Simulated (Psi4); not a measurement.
**A workflow on C3H4 (propyne)**

Wanted: the energy (B3LYP/3-21G), then a saddle-point search (B3LYP/3-21G) of C3H4 (propyne). Input form: a Python script.

The calculation is run with Psi4 1.11.

**Measured values to compare with.**

NIST CCCBDB quotes, for the gas: dipole moment 0.78 D.

The runs below are set against these values where they give the same quantity.

### 1 The molecule

C3H4: 7 atoms, total charge 0, spin state singlet. SMILES: `C#CC`. The shape is that of a PBE0-D4/def2-TZVP optimisation.

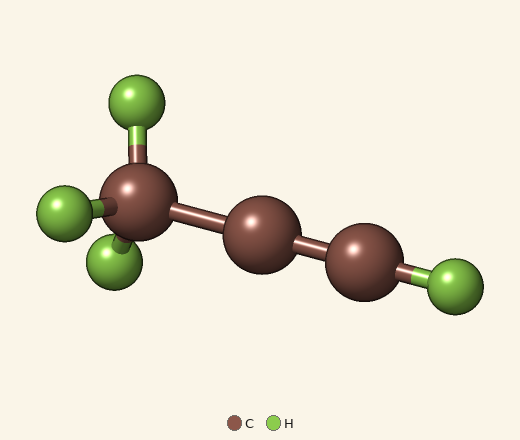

Viewed from a chosen angle; carbon brown, hydrogen green.

### 2 The energy at B3LYP/3-21G (density fitting) (run 1)

c3h4.xyz reads:

```xyz
7
C3H4
C     -1.347190    -0.669570    -0.791960
C     -0.396330    -0.196990    -0.233110
C      0.752130     0.373790     0.442180
H     -2.190260    -1.088470    -1.287720
H      1.261230     1.096880    -0.199350
H      0.449670     0.887820     1.357540
H      1.470770    -0.403460     0.712420
```

calc.py reads:

```python
import psi4

psi4.set_memory('1600 MB')
psi4.set_num_threads(1)
psi4.core.set_output_file('output.dat', False)

with open('c3h4.xyz') as f:
    atoms = ''.join(f.readlines()[2:])
geom = psi4.geometry('0 1\n' + atoms + 'symmetry c1')

psi4.set_options({
    'basis': '3-21G',
    'reference': 'rks',
})

e = psi4.energy('b3lyp', molecule=geom)
print(f'total energy {e:.8f} hartree = {e * 27.211386:.5f} eV')
```

The run is started by

```sh
$ python calc.py
```

output.dat, cut to the lines that bear on the results:

```text
[...]
  Running in c1 symmetry.
[...]
  Nuclear repulsion =   58.945343781628985
[...]
  Multiplicity = 1
[...]
  Nalpha       = 11
  Nbeta        = 11
[...]
    Number of basis functions: 35
[...]
   @DF-RKS iter   1:  -115.85257896220199   -4.06817e-01   1.59192e-02 ADIIS/DIIS
[...]
   @DF-RKS iter   8:  -116.01925278754885   -1.16339e-09   1.41589e-07 DIIS
[...]
    Orbital Energies [Eh]
    ---------------------
    Doubly Occupied:
       1A    -10.140277     2A    -10.122690     3A    -10.108525
       4A     -0.780828     5A     -0.705152     6A     -0.525769
       7A     -0.457750     8A     -0.433307     9A     -0.433306
      10A     -0.266732    11A     -0.266731
[...]
  @DF-RKS Final Energy:  -116.01925278754885
   => Energetics <=
    Nuclear Repulsion Energy =             58.9453437816289849
    One-Electron Energy =                -271.1742050955326704
    Two-Electron Energy =                 110.4871230505665523
    DFT Exchange-Correlation Energy =     -14.2775145242117283
    Empirical Dispersion Energy =           0.0000000000000000
    VV10 Nonlocal Energy =                  0.0000000000000000
    Total Energy =                       -116.0192527875488508
[...]
 Multipole Moments:
 ------------------------------------------------------------------------------------
     Multipole            Electronic (a.u.)      Nuclear  (a.u.)        Total (a.u.)
 ------------------------------------------------------------------------------------
 L = 1.  Multiply by 2.5417464519 to convert [e a0] to [Debye]
 Dipole X            :         -1.7243198            1.9502263            0.2259066
 Dipole Y            :         -0.8570329            0.9693508            0.1123179
 Dipole Z            :         -1.0138335            1.1466301            0.1327966
 Magnitude           :                                                    0.2851035
[...]
```

Standard output:

```text
total energy -116.01925279 hartree = -3157.04467 eV
```

It took 2.8 s on 1 thread of Intel Xeon 6975P-C (Granite Rapids), shared host; peak memory 0.34 GiB.

### 3 A saddle-point search at B3LYP/3-21G (density fitting, full hess every 0) (run 2)

run.py reads:

```python
import psi4

psi4.set_memory('1600 MB')
psi4.set_num_threads(1)
psi4.set_output_file('c3h4.out', False)

mol = psi4.geometry("""
C     -1.347190    -0.669570    -0.791960
C     -0.396330    -0.196990    -0.233110
C      0.752130     0.373790     0.442180
H     -2.190159    -1.088719    -1.287682
H      1.261230     1.096880    -0.199350
H      0.449670     0.887820     1.357540
H      1.470770    -0.403460     0.712420
symmetry c1
""")

options = {'basis': '3-21G', 'opt_type': 'ts', 'full_hess_every': 0, 'geom_maxiter': 40}
psi4.set_options(options)

E, wfn = psi4.optimize("b3lyp", molecule=mol, return_wfn=True)
print('E =', round(E, 9))
print(mol.to_string(dtype='xyz', units='Angstrom'))
```

The run is started by

```sh
$ python run.py
```

c3h4.out:

```text
Psi4 1.11 release

gradient() will perform analytic gradient computation.

   => Loading Basis Set <=

    Name: 3-21G
    Role: ORBITAL
    Keyword: BASIS

         ---------------------------------------------------------
                                   SCF
                              RKS Reference
                        1 Threads,   1525 MiB Core
         ---------------------------------------------------------

  ==> Geometry <==

    Molecular point group: c1
    Full point group: C1

    Geometry (in Angstrom), charge = 0, multiplicity = 1:

       Center              X                  Y                   Z               Mass
    ------------   -----------------  -----------------  -----------------  -----------------
         C           -1.074967754922    -0.534254259820    -0.631905478938    12.000000000000
         C           -0.124107754922    -0.061674259820    -0.073055478938    12.000000000000
         C            1.024352245078     0.509105740180     0.602234521062    12.000000000000
         H           -1.917936754922    -0.953403259820    -1.127627478938     1.007825032230
         H            1.533452245078     1.232195740180    -0.039295478938     1.007825032230
         H            0.721892245078     1.023135740180     1.517594521062     1.007825032230
         H            1.742992245078    -0.268144259820     0.872474521062     1.007825032230

  Running in c1 symmetry.

  Rotational constants: A =      5.35043  B =      0.28833  C =      0.28833 [cm^-1]
  Rotational constants: A = 160401.92914  B =   8643.99541  C =   8643.99345 [MHz]
  Nuclear repulsion =   58.945342538308701

  Charge       = 0
  Multiplicity = 1
  Electrons    = 22
  Nalpha       = 11
  Nbeta        = 11

  ==> Algorithm <==

  SCF Algorithm Type is DF.
  DIIS enabled.
  MOM disabled.
  Fractional occupation disabled.
  Guess Type is SAD.
  Energy threshold   = 1.00e-08
  Density threshold  = 1.00e-08
  Integral threshold = 1.00e-12

  ==> Primary Basis <==

  Basis Set: 3-21G
    Blend: 3-21G
    Number of shells: 23
    Number of basis functions: 35
    Number of Cartesian functions: 35
    Spherical Harmonics?: false
    Max angular momentum: 1

  ==> DFT Potential <==

   => LibXC <=

    Version 7.1.2

   => Composite Functional: B3LYP <=

    B3LYP Hyb-GGA Exchange-Correlation Functional

    Deriv               =              1
    GGA                 =           TRUE
    Meta                =          FALSE

    Exchange Hybrid     =           TRUE
    MP2 Hybrid          =          FALSE

   => Exchange Functionals <=

    0.0800   Slater exchange
    0.7200         Becke 88

   => Exact (HF) Exchange <=

    0.2000               HF

   => Correlation Functionals <=

    0.1900   Vosko, Wilk & Nusair (VWN5_RPA)
    0.8100   Lee, Yang & Parr

   => LibXC Density Thresholds  <==

    XC_HYB_GGA_XC_B3LYP:  1.00E-15

   => Molecular Quadrature <=

    Radial Scheme          =       TREUTLER
    Pruning Scheme         =           NONE
    Nuclear Scheme         =       TREUTLER

    Blocking Scheme        =         OCTREE
    BS radius alpha        =              1
    Pruning alpha          =              1
    Radial Points          =             75
    Spherical Points       =            302
    Total Points           =         149941
    Total Blocks           =           1184
    Max Points             =            254
    Max Functions          =             35
    Weights Tolerance      =       1.00E-15

   => Loading Basis Set <=

    Name: (3-21G AUX)
    Role: JKFIT
    Keyword: DF_BASIS_SCF

  ==> Integral Setup <==

  DFHelper Memory: AOs need 0.004 GiB; user supplied 0.985 GiB.
  SCF_SUBTYPE=INCORE selected. In-core MEM_DF algorithm will be used.
  Using in-core AOs.

  ==> MemDFJK: Density-Fitted J/K Matrices <==

    J tasked:                   Yes
    K tasked:                   Yes
    wK tasked:                   No
    Memory [MiB]:              1008
    Algorithm:                 Core
    Schwarz Cutoff:           1E-12
    Mask sparsity (%):       0.3265
    Fitting Condition:        1E-10

   => Auxiliary Basis Set <=

  Basis Set: (3-21G AUX)
    Blend: DEF2-UNIVERSAL-JKFIT
    Number of shells: 99
    Number of basis functions: 347
    Number of Cartesian functions: 347
    Spherical Harmonics?: false
    Max angular momentum: 4

  Cached 100.0% of DFT collocation blocks in 0.132 [GiB].

  Minimum eigenvalue in the overlap matrix is 1.2108856396E-03.
  Reciprocal condition number of the overlap matrix is 2.8969098548E-04.
    Using symmetric orthogonalization.

  ==> Pre-Iterations <==

  SCF Guess: Superposition of Atomic Densities via on-the-fly atomic UHF (no occupation information).

   -------------------------
    Irrep   Nso     Nmo
   -------------------------
     A         35      35
   -------------------------
    Total      35      35
   -------------------------

  ==> Iterations <==

                           Total Energy        Delta E     RMS |[F,P]|

[... 1 line left out ...]
   @DF-RKS iter   1:  -115.85257896731835   -4.06817e-01   1.59192e-02 ADIIS/DIIS
[... 1 line left out ...]
   @DF-RKS iter   3:  -116.01821653742772   -1.25973e-01   1.28243e-03 ADIIS/DIIS
[... 1 line left out ...]
   @DF-RKS iter   5:  -116.01921432739150   -4.44771e-04   2.52208e-04 ADIIS/DIIS
[... 1 line left out ...]
   @DF-RKS iter   7:  -116.01925279285759   -1.33007e-07   1.31879e-06 DIIS
[... 1 line left out ...]
   @DF-RKS iter   9:  -116.01925279403717   -1.60441e-11   1.78109e-08 DIIS
[... 1 line left out ...]
  Energy and wave function converged.
[... 30 lines left out ...]
  @DF-RKS Final Energy:  -116.01925279403757
[... 4 lines left out ...]
    One-Electron Energy =                -271.1741955845143366
[... 1 line left out ...]
    DFT Exchange-Correlation Energy =     -14.2775141487488355
[... 1 line left out ...]
    VV10 Nonlocal Energy =                  0.0000000000000000
[... 15 lines left out ...]
 Dipole X            :         -1.7243644            1.9503115            0.2259471
[... 1 line left out ...]
 Dipole Z            :         -1.0138508            1.1466621            0.1328113
[... 165 lines left out ...]
                           Total Energy        Delta E     RMS |[F,P]|
[... 2 lines left out ...]
   @DF-RKS iter   1:  -115.85257896731912   -4.06817e-01   1.59192e-02 ADIIS/DIIS
[... 1 line left out ...]
   @DF-RKS iter   3:  -116.01821653742851   -1.25973e-01   1.28243e-03 ADIIS/DIIS
[... 1 line left out ...]
   @DF-RKS iter   5:  -116.01921432739226   -4.44771e-04   2.52208e-04 ADIIS/DIIS
[... 1 line left out ...]
   @DF-RKS iter   7:  -116.01925279285832   -1.33006e-07   1.31879e-06 DIIS
[... 1 line left out ...]
   @DF-RKS iter   9:  -116.01925279403800   -1.61862e-11   1.78109e-08 DIIS
[... 1 line left out ...]
  Energy and wave function converged.
[... 60 lines left out ...]
	                                 ==> Convergence Check <==
[... 6 lines left out ...]
	   Step    Total Energy     Delta E     Max Force     RMS Force      Max Disp      RMS Disp
[... 77 lines left out ...]
    Weights Tolerance      =       1.00E-15
[... 21 lines left out ...]
   @DF-RKS iter   0:  -115.91556478048793   -1.15916e+02   4.05511e-04
[... 1 line left out ...]
   @DF-RKS iter   2:  -115.91427343894570    7.39617e-06   1.30408e-04 ADIIS/DIIS
[... 1 line left out ...]
   @DF-RKS iter   4:  -115.91428441668687   -4.76152e-08   2.87254e-06 DIIS
[... 1 line left out ...]
   @DF-RKS iter   6:  -115.91428442248160   -3.42752e-10   1.51746e-07 DIIS
[... 1 line left out ...]
   @DF-RKS iter   8:  -115.91428442249976   -1.30740e-12   8.02518e-09 DIIS
[... 25 lines left out ...]
    Final Occupation by Irrep:
[... 9 lines left out ...]
    Nuclear Repulsion Energy =             58.3850202424316294
[... 1 line left out ...]
    Two-Electron Energy =                 109.4811460910183882
[... 1 line left out ...]
    Empirical Dispersion Energy =           0.0000000000000000
[... 1 line left out ...]
    Total Energy =                       -115.9142844224997617
[... 1 line left out ...]
Computation Completed

Properties will be evaluated at   0.000000,   0.000000,   0.000000 [a0]

Properties computed using the SCF density matrix

 Multipole Moments:

 ------------------------------------------------------------------------------------
     Multipole            Electronic (a.u.)      Nuclear  (a.u.)        Total (a.u.)
 ------------------------------------------------------------------------------------

 L = 1.  Multiply by 2.5417464519 to convert [e a0] to [Debye]
 Dipole X            :          9.8531928           -8.5774996            1.2756933
 Dipole Y            :         -0.6788629            0.9880095            0.3091466
 Dipole Z            :         -9.0338206            8.8716811           -0.1621394
 Magnitude           :                                                    1.3225937

 ------------------------------------------------------------------------------------

	total time  =          2 seconds =       0.03 minutes

         ------------------------------------------------------------
                                   SCF GRAD
         ------------------------------------------------------------

  ==> Geometry <==

    Molecular point group: c1
    Full point group: C1

    Geometry (in Angstrom), charge = 0, multiplicity = 1:

       Center              X                  Y                   Z               Mass
    ------------   -----------------  -----------------  -----------------  -----------------
         C           -1.766410457419    -0.052696694613     0.204208698536    12.000000000000
         C           -0.483952519548    -0.161432816416     0.163643702099    12.000000000000
         C            0.961424175584     0.129303699785     0.347001965106    12.000000000000
         H           -0.752639709329     0.434680799810    -0.822278609270     1.007825032230
         H            1.302753120808     0.947332618993    -0.311987863030     1.007825032230
         H            1.109880863643     0.454183950626     1.382576754177     1.007825032230
         H            1.534621241803    -0.804410376927     0.157254999814     1.007825032230

  Nuclear repulsion =   58.385020242431629

   => Molecular Quadrature <=

    Radial Scheme          =       TREUTLER
    Pruning Scheme         =           NONE
    Nuclear Scheme         =       TREUTLER

    Blocking Scheme        =         OCTREE
    BS radius alpha        =              1
    Pruning alpha          =              1
    Radial Points          =             75
    Spherical Points       =            302
    Total Points           =         149690
    Total Blocks           =           1176
    Max Points             =            256
    Max Functions          =             34
    Weights Tolerance      =       1.00E-15

  -Total Gradient:
     Atom            X                  Y                   Z
    ------   -----------------  -----------------  -----------------
       1        0.001524753218     0.009152243274    -0.005460020721
       2       -0.000204431557    -0.036058520424     0.025340104457
       3       -0.013296984596     0.019199790147    -0.016073524845
       4        0.016594542099     0.009427374185     0.001259622082
       5        0.002313416386     0.008884605659    -0.002609444341
       6       -0.005074267120     0.002596910500    -0.000431821430
       7       -0.001851494265    -0.013209387806    -0.002021992633

	total time  =          0 seconds =       0.00 minutes

    			-----------------------------------------

    			 OPTKING 3.0: for geometry optimizations

    			        with contributions from

    			-----------------------------------------

	                            ===> Fragment 1 <==

	 Z (Atomic Numbers)          Masses                          Geom
	       6.000000            12.000000         -3.33803199 -0.09958232  0.38589851
	       6.000000            12.000000         -0.91453772 -0.30506381  0.30924178
	       6.000000            12.000000          1.81682838  0.24434858  0.65573868
	       1.000000             1.007825         -1.42228292  0.82142766 -1.55388137
	       1.000000             1.007825          2.46184661  1.79019920 -0.58957162
	       1.000000             1.007825          2.09737086  0.85828328  2.61269141
	       1.000000             1.007825          2.90001385 -1.52011530  0.29716888

	 - Coordinate -           - BOHR/RAD -       - ANG/DEG -
	 R(1,2)           =         2.433397           1.287698
	 R(1,4)           =         2.877690           1.522808
	 R(2,3)           =         2.807539           1.485686
[... 12 lines of this table left out ...]
	 B(6,3,7)         =         1.918245         109.907321

	        --- Internal Coordinate Step in ANG or DEG, aJ/ANG or AJ/DEG ---
	-------------------------------------------------------------------------------
	           Coordinate      Previous         Force          Change          New
	           ----------      --------        ------          ------        ------
	               R(1,2)       1.28770        0.14394       -0.00009       1.28761
	               R(1,4)       1.52281       -0.11257        0.01239       1.53520
	               R(2,3)       1.48569        0.13055        0.00316       1.48885
[... 12 lines of this table left out ...]
	             B(6,3,7)     109.90732       -0.00044        0.26461     110.17193
	-------------------------------------------------------------------------------

	                                 ==> Convergence Check <==

	Measures of convergence in internal coordinates in au.

	Criteria marked as inactive (o), active & met (*), and active & unmet ( ).

	----------------------------------------------------------------------------------------------
	   Step    Total Energy     Delta E     Max Force     RMS Force      Max Disp      RMS Disp
	----------------------------------------------------------------------------------------------
	  Convergence Criteria     1.00e-06 *    3.00e-04 *             o    1.20e-03 *             o
	----------------------------------------------------------------------------------------------
	    40    -115.91428442    6.14e-04      6.08e-02      2.46e-02 o    5.13e-02      1.85e-02 o  ~
	----------------------------------------------------------------------------------------------

Next Geometry in Ang
	Fragment 1 (Ang)

	    C  -1.7610755111  -0.0406264079   0.2329074123
	    C  -0.4819643525  -0.1610110748   0.1473065524
	    C   0.9648245069   0.1285249213   0.3463984316
	    H  -0.7691769731   0.4298638226  -0.8402205812
	    H   1.3176566063   0.9488589648  -0.3074082958
	    H   1.1006205486   0.4511970128   1.3830415785
	    H   1.5347918904  -0.8098460575   0.1583945495

    Structure for next step:
    Molecular point group: c1
    Full point group: C1

    Geometry (in Angstrom), charge = 0, multiplicity = 1:

    C           -1.761075511078    -0.040626407932     0.232907412340
    C           -0.481964352474    -0.161011074812     0.147306552418
    C            0.964824506937     0.128524921288     0.346398431616
    H           -0.769176973119     0.429863822624    -0.840220581219
    H            1.317656606256     0.948858964760    -0.307408295750
    H            1.100620548621     0.451197012837     1.383041578523
    H            1.534791890400    -0.809846057507     0.158394549503

PsiException: Could not converge geometry optimization in 40 iterations.

[set-up sections that repeat, and orbital energies of the middle runs, are left out above]
```

Standard output:

```text
Interior angle of 180.0 for bend B([3, 0, 2]) can't work in good torsion
Interior angle of 180.0 for bend B([3, 0, 2]) can't work in good torsion
Interior angle of 180.0 for bend B([3, 0, 2]) can't work in good torsion
Warning: used thermodynamics relations inappropriate for low-frequency modes: ['320.1150' '320.8128']
psi4.driver.p4util.exceptions.OptimizationConvergenceError: Could not converge geometry optimization in 40 iterations.
```

Wall time 2.7 min (1 thread of Intel Xeon 6975P-C (Granite Rapids), shared host); peak memory 0.39 GiB.

The run stopped without converging.

### 4 What came out

| quantity | value |
| --- | --- |
| run 1, B3LYP/3-21G: total energy | -116.01925 Eh |
| run 1, B3LYP/3-21G: dipole moment | 0.72 D |
| run 1, B3LYP/3-21G: HOMO energy | -7.26 eV |
| run 1, B3LYP/3-21G: LUMO energy | 1.85 eV |
| run 1, B3LYP/3-21G: HOMO–LUMO gap | 9.11 eV |
| run 2, B3LYP/3-21G | no result (not converged) |

At B3LYP/3-21G: Experiment gives 0.78 D for the dipole moment (NIST CCCBDB), so the computed value is 0.06 D (7 %) too low. 1 of the 2 runs did not end normally.
